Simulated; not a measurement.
## C (Fd-3m, 2 atoms in the cell): ε∞ across the axis, mean against strain, fitted and tested on a withheld row

System: C (Fd-3m, 2 atoms in the cell), 2 C in the cell. From the study “C (Fd-3m, 2 atoms in the cell) under biaxial strain in the (111) plane”.

Method: DFT LDA, scalar-relativistic, plane waves, PAW; PAW set soft_1. Settings shared by all rows: cutoff 420 eV. The PAW files were made for PBE; the program adapts parts of them to the functional of the run, but their partial waves stay those of PBE, an approximation that was not tested in this session. Only the zone centre was solved, so an instability at another wavevector cannot show here.

Stress is positive in compression; energies are extrapolated to zero smearing, and E0 is that at rest; the axis is the normal of the plane; the edges not held and the atoms are relaxed in each cell.

Computed values, one withheld:

```tsv
strain (%)	ε∞ across the axis, mean
-4	5.5578
-3	5.5987
-2	5.6468
-1	5.7020
0	5.7640
1	5.8331
2	?
3	5.9923
4	6.0830
```

Q: Choose a law, fit it, and give the withheld ε∞ across the axis, mean (strain = 2 %).

**Law.** No simple law fixes how ε∞ follows the strain; it is smooth while the state stays the same, so a cubic is fitted. In symbols, ε∞ = c0 + c1 x + c2 x² + c3 x³, x in %.

**Fit.** Least squares on 8 rows gives c0 = 5.76395, c1 = 0.065562, c2 = 0.0035223 and c3 = 5.3859e-6.

```tsv
strain (%)	computed	fit	computed − fit
-4	5.5578	5.55771	0.00009
-3	5.5987	5.59882	-0.00012
-2	5.6468	5.64687	-0.00007
-1	5.7020	5.70190	0.00010
0	5.7640	5.76395	0.00005
1	5.8331	5.83304	0.00006
3	5.9923	5.99248	-0.00018
4	6.0830	6.08290	0.00010
```

At zero strain ε∞ changes by 1.14 % for each percent of strain.

**Prediction.** At strain = 2 % the law predicts 5.90921. The computed value is 5.9091, 0.00011 below the prediction (under 0.1 % of it). The row lies between fitted rows, so this is an interpolation. The miss is about equal to the rms residual of the fit, 0.00010.

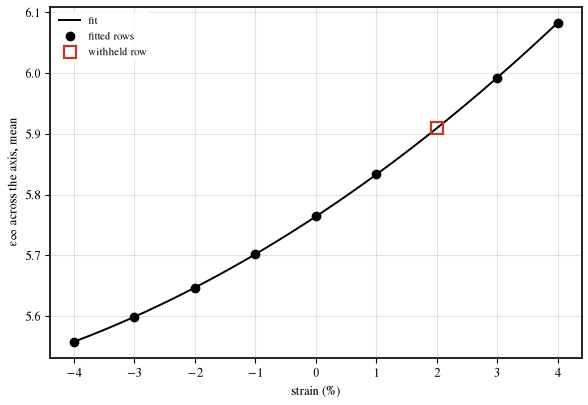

The rows, the fitted law and the withheld row.

Wall times in the study that this comes from, which may hold more runs than are used here (LDA, C, 2 atoms, cutoff 420 eV), all on 4 threads of Arm Neoverse N1, shared host:

| run | k-mesh | runs | wall time |
| --- | --- | --- | --- |
| cell relaxation | 10×10×10 | 1 | 1.1 s |
| cell relaxation | 12×12×12 | 10 | 0.82 to 5 s each |
| DFPT phonons | 12×12×12 | 9 | 9.8 to 13 s each |

[Logs are printed without paths, hosts, clocks, repeated set-up lines and the standing remarks that a program may print on its own settings, such as how far it seeks lower states.]

[Hosts, paths, dates, database ids (printed as entryN), source tags and the programs' standing remarks are cut or masked in the printed files.]
